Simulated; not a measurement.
# BeMoC4: from a guess to a relaxed structure

Aim: relax a trial structure of BeMoC4 and see where it ends.

Method: DFT PBE, scalar-relativistic, plane waves, PAW.

## Step 1: The system as given

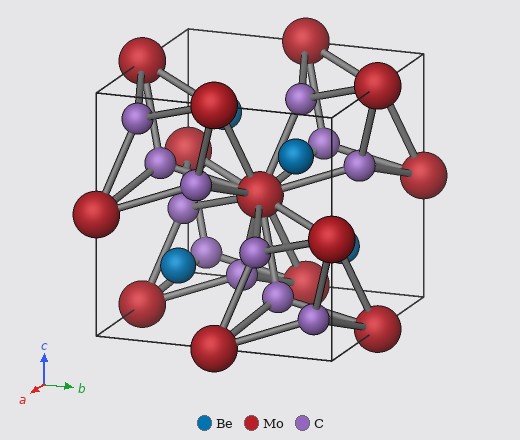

The starting structure, seen slightly off an axis (beryllium blue, molybdenum red, carbon purple). The cell drawn here is the conventional one.

Structure file:

```xyz
6
Lattice="0.0000 3.2903 3.2903 3.2903 0.0000 3.2903 3.2903 3.2903 0.0000" Properties=species:S:1:pos:R:3 pbc="T T T"
Be    1.6451    1.6451    1.6451
Mo    3.2903    3.2903    3.2903
C     4.1184    4.1184    5.7524
C     5.7524    4.1184    4.1184
C     5.7524    5.7524    5.7524
C     4.1184    5.7524    4.1184
```

A structure generator made this guess: species swapped into a database cell of TmInNi4 (F-43m, No. 216), with Be on the Tm sites, Mo on the In sites and C on the Ni sites. The dimensions are guesses.

## Step 2: The guess as it stands, on a coarse mesh

input.yaml

```yaml
crystal:
  lattice:
    - [0.0, 3.29027197, 3.29027197]
    - [3.29027197, 0.0, 3.29027197]
    - [3.29027197, 3.29027197, 0.0]
  atoms:
    - { symbol: Be, position: [0.25, 0.25, 0.25] }
    - { symbol: Mo, position: [0.5, 0.5, 0.5] }
    - { symbol: C, position: [0.874155, 0.874155, 0.37753499] }
    - { symbol: C, position: [0.37753499, 0.874155, 0.874155] }
    - { symbol: C, position: [0.874155, 0.874155, 0.874155] }
    - { symbol: C, position: [0.874155, 0.37753499, 0.874155] }
basis:
  ecutwfc: 420
kpoints:
  mp_grid: { grid: [4, 4, 4] }
hamiltonian:
  xc: pbe
scf:
  occupations: { method: gaussian, width: 0.1 }
  lower_state_search: "off"
output:
  forces: true
  stress: true
  eigenvalues: true
```

Started as:

```bash
dft run input.yaml --threads 1 --pin off --max-ram 2560MiB --backend cpu --events-out ev --progress --plain --runs-dir out
```

What it wrote (excerpt; [...] marks lines left out):

```text
Warning: RAYON_NUM_THREADS=1 ignored (pool sized by the plan → 1); use --threads N
[...]
Pseudopotentials: kind: paw
Pseudopotential: Be, paw, valence charge 2, recommended cutoff 420 eV (normal), Be.paw
Pseudopotential: Mo, paw, valence charge 14, recommended cutoff 420 eV (normal), Mo.paw
Pseudopotential: C, paw, valence charge 4, recommended cutoff 420 eV (normal), C.paw
Functional definition: PBE
[...]
Crystal: 6 atoms, lattice volume = 71.240 Å³
Basis set: ecut = 420 eV, 1411 PW (Γ), exchange–correlation on 64×64×64 points (8 copies of the dense FFT grid, shifted against one another)
Bands: 22, of which v1, the nominal top of the filled ones, is band 16 counted from 1 (15 counted from 0)
Symmetry: 24 space group operations
[...]
SCF converged after 6 iterations
Free energy (F): -6034.001732 eV
[...]
E sigma→0 (E₀):  -6033.986350 eV
Entropy (-TS):   -0.030764 eV (-5.127 meV/atom)
Fermi energy:    8.655305 eV
[...]
--- Forces (eV/Å), atoms counted from 1 ---
  atom   1  Be     0.00000000    -0.00000000     0.00000000
  atom   2  Mo    -0.00000000    -0.00000000     0.00000000
  atom   3  C     -0.24596618    -0.24596618     0.24596618
  atom   4  C      0.24596618    -0.24596618    -0.24596618
  atom   5  C      0.24596618     0.24596618     0.24596618
  atom   6  C     -0.24596618     0.24596618    -0.24596618
[...]
--- Stress (GPa, compression-positive) ---
      -35.657609       0.000000      -0.000000
       -0.000000     -35.657609      -0.000000
        0.000000      -0.000000     -35.657609
  P = ⅓ Tr σ = -35.6576 GPa (-356.576 kbar)
--- Band table (eV; the first three rows and the last of 8) ---
[... band rows left out ...]
[...]
```

It took 0.7 s on 1 thread of Intel Xeon 6975P-C (Granite Rapids), shared host; peak memory 0.37 GiB.

Read-out: pressure -35.7 GPa, largest force 0.43 eV/Å, gap on this mesh none (metal). A cheap, loose relaxation comes first.

## Step 3: Coarse relaxation

input.yaml: that of step 2 with these lines changed.

```diff
@@ -25 +25,6 @@
   eigenvalues: true
+relax:
+  adjacent_minimum: "off"
+  f_tol: 0.04
+  max_steps: 70
+  cell: { stress_tol: 0.4 }
```

Started as:

```bash
dft run input.yaml --threads 1 --pin off --max-ram 2560MiB --backend cpu --events-out ev --progress --plain --runs-dir out
```

What it wrote:

```text
Warning: RAYON_NUM_THREADS=1 ignored (pool sized by the plan → 1); use --threads N
Engine: dft, x86_64-unknown-linux-gnu
[... 5 set-up lines as earlier in the session ...]
  parameter kappa = 0.804
  parameter beta = 0.06672455060314922
  exchange = pbe_x(kappa = kappa, mu = beta*pi^2/3)
  correlation = pbe_c(beta = beta)
Crystal: 6 atoms, lattice volume = 71.240 Å³
Basis set: ecut = 420 eV, 1411 PW (Γ), exchange–correlation on 64×64×64 points (8 copies of the dense FFT grid, shifted against one another)
Bands: 22, of which v1, the nominal top of the filled ones, is band 16 counted from 1 (15 counted from 0)
[... 1 set-up line as earlier in the session ...]
Space group: F-43m (ITA 216), of the structure as read, at distance tolerance 4.1e-5 Å
k-points: 8 of 64 (time reversal used)
Non-local potential: Be, projectors of the file, l = 0: 2, l = 1: 2, l = 2: 1
Non-local potential: Mo, projectors of the file, l = 0: 3, l = 1: 2, l = 2: 2, l = 3: 1
Non-local potential: C, projectors of the file, l = 0: 2, l = 1: 2, l = 2: 1
PAW form: soft (Blöchl's): semilocal exchange-correlation on the pseudo side does not see the compensation charge
PAW one-centre angular grid: Be, 110 points (default); XC on 64 Gauss nodes
PAW one-centre angular grid: Mo, 590 points (default); XC on 64 Gauss nodes
PAW one-centre angular grid: C, 110 points (default); XC on 64 Gauss nodes
Initial density: superposition of atomic densities (neutral atoms: chi_scale 0, normalization atom), corrected by the library's trained network
Initial wavefunctions: pseudopotential atomic-orbital guess
Functional: x = pbe(κ = 0.804, μ = 0.2195149727645171), c = pbe(β = 0.06672455060314922)
SCF iter   1: F=—  HF=-6034.004418 eV  |F-HF|=—  |Δ(HF+E_count)|=         —  Δρ=6.70e-3  dr2=3.62e-2  ethr=1.77e-3  ⟨swp⟩=5.0  Hψ=742  notcnv=0
preconditioner: auto → Kerker (q_TF=auto, 2.388 Å⁻¹)  [metal: Δε(μ)=0.057 eV  Ē_g=6.557 eV  σ=0.100 eV  W_gap=0.31  n_scr=14 (ndim 8)  ℏωp=21.6 eV  f_vac=0.000  D(μ)=6.13/eV (n_scr^D=64)]
SCF iter   2: F=—  HF=-6034.002135 eV  |F-HF|=—  |Δ(HF+E_count)|=   2.28e-3  Δρ=3.30e-3  dr2=7.62e-3  ethr=1.13e-4  ⟨swp⟩=1.0  Hψ=240  notcnv=0
SCF iter   3: F=—  HF=-6034.001713 eV  |F-HF|=—  |Δ(HF+E_count)|=   4.21e-4  Δρ=5.21e-4  dr2=1.68e-4  ethr=2.38e-5  ⟨swp⟩=2.1  Hψ=256  notcnv=0
SCF iter   4: F=—  HF=-6034.001716 eV  |F-HF|=—  |Δ(HF+E_count)|=   2.53e-6  Δρ=1.38e-4  dr2=1.63e-5  ethr=5.26e-7  ⟨swp⟩=2.1  Hψ=261  notcnv=0
SCF iter   5: F=—  HF=-6034.001732 eV  |F-HF|=—  |Δ(HF+E_count)|=   1.59e-5  Δρ=3.81e-5  dr2=8.02e-7  ethr=5.10e-8  ⟨swp⟩=1.0  Hψ=168  notcnv=0
SCF iter   6: F=-6034.001732 eV  HF=-6034.001732 eV  |F-HF|=8.51e-10  |Δ(HF+E_count)|=   9.05e-8  Δρ=3.33e-6  dr2=6.69e-9  ethr=3.13e-10  ⟨swp⟩=6.6  Hψ=642  notcnv=0
SCF 1 converged in 6 iterations: F = -6034.001732 eV  dr2 = 6.69e-9
relax step   1: F+E_penalty+E_count = -6034.00173187 eV  Δ(F+E_penalty+E_count) = +0.000e0 eV  max|allowed force component| = 2.460e-1 eV/Å  Δτ_max = 0.0000 Å  P = -35.658 GPa  Ω = 71.240 Å³  (6 SCF iters, dr2 threshold 1.00e-7 eV, accepted)
Crystal: 6 atoms, lattice volume = 61.324 Å³
Basis set: ecut = 420 eV, 1243 PW (Γ), exchange–correlation on 64×64×64 points (8 copies of the dense FFT grid, shifted against one another)
Initial density: handed on by an earlier stage of this run
Initial wavefunctions: those handed on with the density
iter 1 solved again at ethr=1.67e-3 eV; its pass at ethr=3.10e-3 eV (dr2=5.34e-1 eV) is discarded
SCF iter   1: F=—  HF=-6036.160969 eV  |F-HF|=—  |Δ(HF+E_count)|=         —  Δρ=2.13e-2  dr2=5.39e-1  ethr=1.67e-3  ⟨swp⟩=1.0  Hψ=1071  notcnv=0
preconditioner: auto → Kerker (q_TF=auto, 2.448 Å⁻¹)  [metal: Δε(μ)=0.010 eV  Ē_g=7.445 eV  σ=0.100 eV  W_gap=0.05  n_scr=14 (ndim 8)  ℏωp=23.2 eV  f_vac=0.000  D(μ)=4.25/eV (n_scr^D=58)]
SCF iter   2: F=—  HF=-6036.119248 eV  |F-HF|=—  |Δ(HF+E_count)|=   4.17e-2  Δρ=1.01e-2  dr2=1.16e-1  ethr=1.67e-3  ⟨swp⟩=1.0  Hψ=176  notcnv=0
SCF iter   3: F=—  HF=-6036.108079 eV  |F-HF|=—  |Δ(HF+E_count)|=   1.12e-2  Δρ=1.21e-3  dr2=7.98e-4  ethr=3.61e-4  ⟨swp⟩=1.5  Hψ=180  notcnv=0
SCF iter   4: F=—  HF=-6036.108051 eV  |F-HF|=—  |Δ(HF+E_count)|=   2.78e-5  Δρ=5.15e-4  dr2=3.31e-4  ethr=2.49e-6  ⟨swp⟩=3.0  Hψ=325  notcnv=0
SCF iter   5: F=—  HF=-6036.108015 eV  |F-HF|=—  |Δ(HF+E_count)|=   3.64e-5  Δρ=9.41e-5  dr2=1.08e-5  ethr=1.04e-6  ⟨swp⟩=1.9  Hψ=189  notcnv=0
SCF iter   6: F=-6036.108013 eV  HF=-6036.108014 eV  |F-HF|=4.84e-7  |Δ(HF+E_count)|=   1.09e-6  Δρ=2.17e-5  dr2=5.65e-7  ethr=1.87e-9  ⟨swp⟩=3.2  Hψ=655  notcnv=0
SCF 2 converged in 6 iterations: F = -6036.108013 eV  dr2 = 5.65e-7
relax step   2: F+E_penalty+E_count = -6036.10801335 eV  Δ(F+E_penalty+E_count) = -2.106e0 eV  max|allowed force component| = 6.346e-1 eV/Å  Δτ_max = 0.0176 Å  P = -28.909 GPa  Ω = 61.324 Å³  energy of the carried Pulay correction = +1.646e-2 eV  (6 SCF iters, dr2 threshold 6.00e-7 eV, accepted)
Crystal: 6 atoms, lattice volume = 52.421 Å³
Basis set: ecut = 420 eV, 965 PW (Γ), exchange–correlation on 64×64×64 points (8 copies of the dense FFT grid, shifted against one another)
iter 1 solved again at ethr=2.82e-3 eV; its pass at ethr=3.10e-3 eV (dr2=9.03e-1 eV) is discarded
SCF iter   1: F=—  HF=-6038.456317 eV  |F-HF|=—  |Δ(HF+E_count)|=         —  Δρ=3.61e-2  dr2=9.10e-1  ethr=2.82e-3  ⟨swp⟩=1.0  Hψ=1141  notcnv=0
preconditioner: auto → none  [insulator: Δε(μ)=0.202 eV  Ē_g=8.622 eV  σ=0.100 eV  W_gap=0.73  n_scr=14 (ndim 8)  ℏωp=25.1 eV  f_vac=0.000  D(μ)=2.70/eV (n_scr^D=26)  ε∞_Penn≈9.5]
SCF iter   2: F=—  HF=-6038.332896 eV  |F-HF|=—  |Δ(HF+E_count)|=   1.23e-1  Δρ=1.21e-2  dr2=9.66e-2  ethr=2.82e-3  ⟨swp⟩=2.4  Hψ=259  notcnv=0
SCF iter   3: F=—  HF=-6038.322387 eV  |F-HF|=—  |Δ(HF+E_count)|=   1.05e-2  Δρ=4.35e-3  dr2=6.72e-3  ethr=3.02e-4  ⟨swp⟩=2.0  Hψ=239  notcnv=0
SCF iter   4: F=—  HF=-6038.321329 eV  |F-HF|=—  |Δ(HF+E_count)|=   1.06e-3  Δρ=1.10e-3  dr2=1.94e-4  ethr=2.10e-5  ⟨swp⟩=2.0  Hψ=262  notcnv=0
SCF iter   5: F=—  HF=-6038.321409 eV  |F-HF|=—  |Δ(HF+E_count)|=   7.97e-5  Δρ=9.31e-5  dr2=1.68e-6  ethr=6.05e-7  ⟨swp⟩=1.5  Hψ=235  notcnv=0
SCF iter   6: F=-6038.321410 eV  HF=-6038.321410 eV  |F-HF|=5.27e-8  |Δ(HF+E_count)|=   1.09e-6  Δρ=1.39e-5  dr2=9.23e-8  ethr=1.87e-9  ⟨swp⟩=6.2  Hψ=760  notcnv=0
SCF 3 converged in 6 iterations: F = -6038.321410 eV  dr2 = 9.23e-8
relax step   3: F+E_penalty+E_count = -6038.32140956 eV  Δ(F+E_penalty+E_count) = -2.213e0 eV  max|allowed force component| = 1.975e0 eV/Å  Δτ_max = 0.1050 Å  P = -16.112 GPa  Ω = 52.421 Å³  energy of the carried Pulay correction = +3.350e-2 eV  (6 SCF iters, dr2 threshold 6.00e-7 eV, accepted)
[... 10 lines left out ...]
relax step   4: F+E_penalty+E_count = -6040.49501045 eV  Δ(F+E_penalty+E_count) = -2.174e0 eV  max|allowed force component| = 1.392e-1 eV/Å  Δτ_max = 0.1950 Å  P = +10.343 GPa  Ω = 46.622 Å³  energy of the carried Pulay correction = +4.598e-2 eV  (6 SCF iters, dr2 threshold 6.00e-7 eV, accepted)
[... 11 lines left out ...]
relax step   5: F+E_penalty+E_count = -6040.53007844 eV  Δ(F+E_penalty+E_count) = -3.507e-2 eV  max|allowed force component| = 3.881e-1 eV/Å  Δτ_max = 0.0416 Å  P = -3.105 GPa  Ω = 50.630 Å³  energy of the carried Pulay correction = +3.723e-2 eV  (6 SCF iters, dr2 threshold 6.00e-7 eV, accepted)
[... 12 lines left out ...]
relax step   6: F+E_penalty+E_count = -6040.55567632 eV  Δ(F+E_penalty+E_count) = -2.560e-2 eV  max|allowed force component| = 3.209e-1 eV/Å  Δτ_max = 0.0333 Å  P = -3.814 GPa  Ω = 49.741 Å³  energy of the carried Pulay correction = +3.912e-2 eV  (6 SCF iters, dr2 threshold 6.00e-7 eV, accepted)
[... 11 lines left out ...]
relax step   7: F+E_penalty+E_count = -6040.57494894 eV  Δ(F+E_penalty+E_count) = -1.927e-2 eV  max|allowed force component| = 1.400e-3 eV/Å  Δτ_max = 0.0105 Å  P = +0.205 GPa  Ω = 49.099 Å³  energy of the carried Pulay correction = +4.050e-2 eV  (6 SCF iters, dr2 threshold 6.00e-7 eV, accepted)
Basis set: ecut = 420 eV, 941 PW (Γ), exchange–correlation on 60×60×60 points (8 copies of the dense FFT grid, shifted against one another)
Initial wavefunctions: pseudopotential atomic-orbital guess (no wavefunctions were taken with the density)
iter 1 solved again at ethr=8.44e-7 eV; its pass at ethr=3.10e-3 eV (dr2=2.70e-4 eV) is discarded
SCF iter   1: F=—  HF=-6040.561749 eV  |F-HF|=—  |Δ(HF+E_count)|=         —  Δρ=7.46e-4  dr2=3.91e-5  ethr=8.44e-7  ⟨swp⟩=3.0  Hψ=1244  notcnv=0
preconditioner: auto → none  [insulator: Δε(μ)=0.372 eV  Ē_g=9.924 eV  σ=0.100 eV  W_gap=0.81  n_scr=14 (ndim 8)  ℏωp=26.0 eV  f_vac=0.000  D(μ)=2.29/eV (n_scr^D=14)  ε∞_Penn≈7.8]
SCF iter   2: F=—  HF=-6040.561820 eV  |F-HF|=—  |Δ(HF+E_count)|=   7.06e-5  Δρ=3.71e-4  dr2=7.81e-6  ethr=1.22e-7  ⟨swp⟩=2.4  Hψ=273  notcnv=0
SCF iter   3: F=—  HF=-6040.561835 eV  |F-HF|=—  |Δ(HF+E_count)|=   1.50e-5  Δρ=3.07e-5  dr2=5.97e-8  ethr=2.44e-8  ⟨swp⟩=2.1  Hψ=276  notcnv=0
SCF iter   4: F=—  HF=-6040.561838 eV  |F-HF|=—  |Δ(HF+E_count)|=   3.56e-6  Δρ=2.67e-6  dr2=2.08e-9  ethr=1.87e-10  ⟨swp⟩=2.0  Hψ=267  notcnv=0
iter 5 did not close the SCF: its close was put off for the readings that it lacked (scf_convergence_deferred on its scf_iter line)
SCF iter   5: F=-6040.561838 eV  HF=-6040.561838 eV  |F-HF|=6.82e-11  |Δ(HF+E_count)|=  4.09e-10  Δρ=7.02e-7  dr2=1.57e-10  ethr=6.49e-12  ⟨swp⟩=2.0  Hψ=292  notcnv=0
SCF iter   6: F=-6040.561838 eV  HF=-6040.561838 eV  |F-HF|=1.82e-12  |Δ(HF+E_count)|=  3.64e-12  Δρ=1.48e-7  dr2=6.81e-12  ethr=1.00e-12  ⟨swp⟩=1.9  Hψ=517  notcnv=0
SCF 8 converged in 6 iterations: F = -6040.561838 eV  dr2 = 6.81e-12
relax step   8: F+E_penalty+E_count = -6040.56183830 eV  Δ(F+E_penalty+E_count) = +1.311e-2 eV  max|allowed force component| = 1.218e-4 eV/Å  Δτ_max = 0.0000 Å  P = -0.150 GPa  Ω = 49.099 Å³  stress off target by 1.50e-1 GPa  SCF on the basis re-selected at this cell (its energy is not comparable with the rows above)  (6 SCF iters)
basis re-selected at this cell: Δ(F+E_penalty+E_count) = +1.311e-2 eV, ΔP = -0.355 GPa vs the last step (what re-selecting the basis moved, of the pressure what is left beyond the Pulay correction that the steps carried, after the strain that the cell walked since its last selection, with what the two solves' SCF thresholds leave and, on support functions, any second-order correction that the steps lacked; it is no measure of the basis error at this ecutwfc). The dense FFT grid was sized anew with the basis: this SCF ran on 30×30×30 points, the steps before it on 32×32×32, so part of this shift can come from that change (see relax.cell in the input reference). This SCF's stress stands 1.50e-1 GPa from its target on what of the cell is left free (relax.cell.stress_tol is 4.00e-1 GPa) and its largest allowed force component is 1.22e-4 eV/Å (relax.f_tol is 4.00e-2 eV/Å): within both
SCF converged after 6 iterations
Free energy (F): -6040.561838 eV
Harris-Foulkes:  -6040.561838 eV  (|F-HF|=1.82e-12)
Internal energy: -6040.550376 eV  (E = F + TS)
E sigma→0 (E₀):  -6040.556107 eV
Entropy (-TS):   -0.011462 eV (-1.910 meV/atom)
Fermi energy:    14.685332 eV
--- Per-component energies (eV) ---
  E_band       = -41.304690
  E_kinetic    = 811.418438
  E_local      = -1298.106727  (includes V_loc(G=0)·N_el)
  E_nonlocal   = 256.614146
  E_hartree    = 421.496037
  E_xc         = -394.224354
  E_vxc        = -486.572523  (∫ρ·V_xc dr)
  E_paw        = -3654.365235  (= ΣΔE_a)
  E_vpaw       = -167.650209  (= ΣTr[D̂ρ^β])
  E_aug_tail   = 0.000061  (compensation charges beyond the density's cutoff)
  E_ewald      = -2183.382743
  E_smearing   = -0.011462  (= −TS)
  E_closure    = 0.000000  (closes the sum)
  Σ components = -6040.561838   (vs F -6040.561838, Δ=0.00e0)
--- Forces (eV/Å), atoms counted from 1 ---
  atom   1  Be     0.00000000    -0.00000000     0.00000000
  atom   2  Mo    -0.00000000     0.00000000    -0.00000000
  atom   3  C      0.00012179     0.00012179    -0.00012179
  atom   4  C     -0.00012179     0.00012179     0.00012179
  atom   5  C     -0.00012179    -0.00012179    -0.00012179
  atom   6  C      0.00012179    -0.00012179     0.00012179
  max |Σ_I F_I| component: 1.62e-16 eV/Å
--- Stress (GPa, compression-positive) ---
       -0.149628       0.000000       0.000000
        0.000000      -0.149628       0.000000
        0.000000       0.000000      -0.149628
  P = ⅓ Tr σ = -0.1496 GPa (-1.496 kbar)
--- Band table (eV; the first three rows and the last of 8) ---
  k-point 0: bands = ["-47.0204", "-21.1124", "-21.1124", "-21.1124", "-6.8899", "4.6930", "4.8232", "4.8232", "4.8232", "8.4378", "8.4378", "8.4378", "8.7764", "8.7764", "15.3450", "16.3631", "16.3631", "16.3631", "18.2992", "18.2992", "19.8100", "19.8100"]
  k-point 1: bands = ["-47.0196", "-21.1343", "-21.1152", "-21.1152", "-6.6999", "2.6046", "4.2277", "4.2277", "6.2596", "9.0462", "9.0462", "9.8247", "10.1228", "10.1228", "14.5951", "15.0997", "15.0997", "16.7755", "16.9819", "16.9819", "19.9073", "20.6505"]
  k-point 2: bands = ["-47.0188", "-21.1561", "-21.1180", "-21.1180", "-6.4942", "1.6412", "3.7982", "3.7982", "6.6577", "9.8934", "9.8934", "11.6144", "11.9271", "11.9271", "13.3578", "13.3964", "13.3964", "15.5638", "15.5638", "17.2731", "19.7501", "20.4443"]
  k-point 7: bands = ["-47.0183", "-21.1399", "-21.1386", "-21.1296", "-6.4879", "2.6804", "3.0378", "3.1261", "8.2199", "8.8539", "9.1627", "10.5094", "10.8056", "13.4976", "13.6850", "14.4200", "14.6239", "16.0149", "16.6762", "17.7231", "18.2134", "18.6951"]
--- Relaxed structure (7 steps of the walk, 7 accepted, 1 SCFs on fresh bases) ---
  F+E_penalty+E_count = -6040.56183830 eV   max|allowed force component| = 1.218e-4 eV/Å   (the final SCF, on the basis selected at the relaxed cell)
  cell:  # Å, volume = 49.0989 Å³
    - [-8.718202070128499e-33, 2.906345797039005, 2.9063457970390045]
    - [2.9063457970390045, -2.8456163090668658e-33, 2.9063457970390045]
    - [2.9063457970390045, 2.906345797039005, -5.6687709595106106e-33]
  atoms:
    - { symbol: Be, position: [0.25000000000000006, 0.24999999999999994, 0.25] }
    - { symbol: Mo, position: [0.5000000000000001, 0.4999999999999999, 0.5] }
    - { symbol: C, position: [0.9036643210272669, 0.9036643210272667, 0.28900703691820007] }
    - { symbol: C, position: [0.28900703691819996, 0.9036643210272667, 0.9036643210272669] }
    - { symbol: C, position: [0.903664321027267, 0.9036643210272666, 0.903664321027267] }
    - { symbol: C, position: [0.9036643210272669, 0.28900703691819973, 0.9036643210272671] }
```

It took 6.2 s on 1 thread of Intel Xeon 6975P-C (Granite Rapids), shared host; peak memory 0.39 GiB.

Step by step:

| step | energy from step 1 (eV/cell) | largest force component (eV/Å) | pressure (GPa) | volume (Å³) |
| --- | --- | --- | --- | --- |
| 1 | 0.0000 | 0.2460 | -35.66 | 71.24 |
| 2 | -2.1063 | 0.6346 | -28.91 | 61.32 |
| 3 | -4.3197 | 1.9749 | -16.11 | 52.42 |
| 4 | -6.4933 | 0.1392 | 10.34 | 46.62 |
| 5 | -6.5283 | 0.3881 | -3.11 | 50.63 |
| 6 | -6.5539 | 0.3209 | -3.81 | 49.74 |
| 7 | -6.5732 | 0.0014 | 0.21 | 49.10 |
| 8 | -6.5601 | 0.0001 | -0.15 | 49.10 |

Step 1 is the start. Step 8 repeats the geometry before it on a plane-wave basis chosen anew for that cell, so its energy need not be comparable with the rows above.

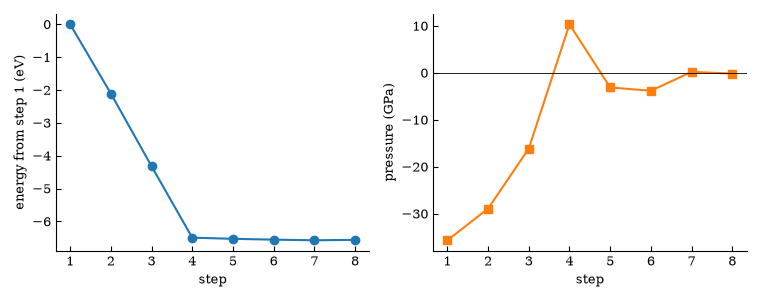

Energy and pressure along the relaxation.

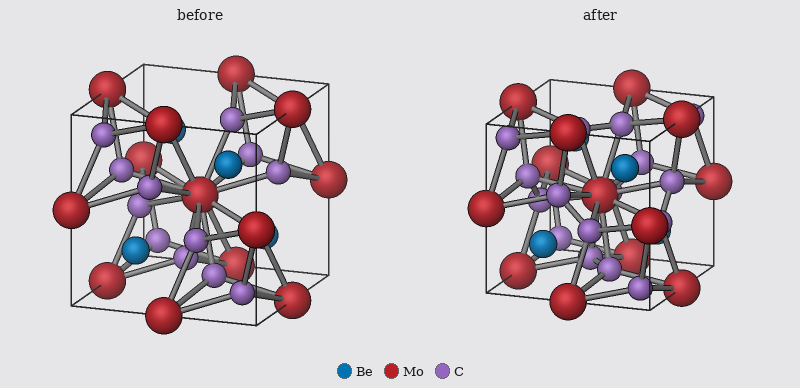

The structure before (left) and after (right) the relaxation, drawn at the same scale.

Lengths and angles in the start's conventional setting:

|  | before | after | change |
| --- | --- | --- | --- |
| a (Å) | 6.581 | 5.813 | -11.7 % |
| b (Å) | 6.581 | 5.813 | -11.7 % |
| c (Å) | 6.581 | 5.813 | -11.7 % |
| volume (Å³/atom) | 11.87 | 8.18 | -31.1 % |
| shortest distance (Å) | 2.311 | 1.584 | -31.5 % |
| space group (0.01 Å) | F-43m | F-43m | same |

The run keeps the 24 symmetry operations of the start, so it could not have lowered the symmetry.

(Part 1 of 3 ends here.)
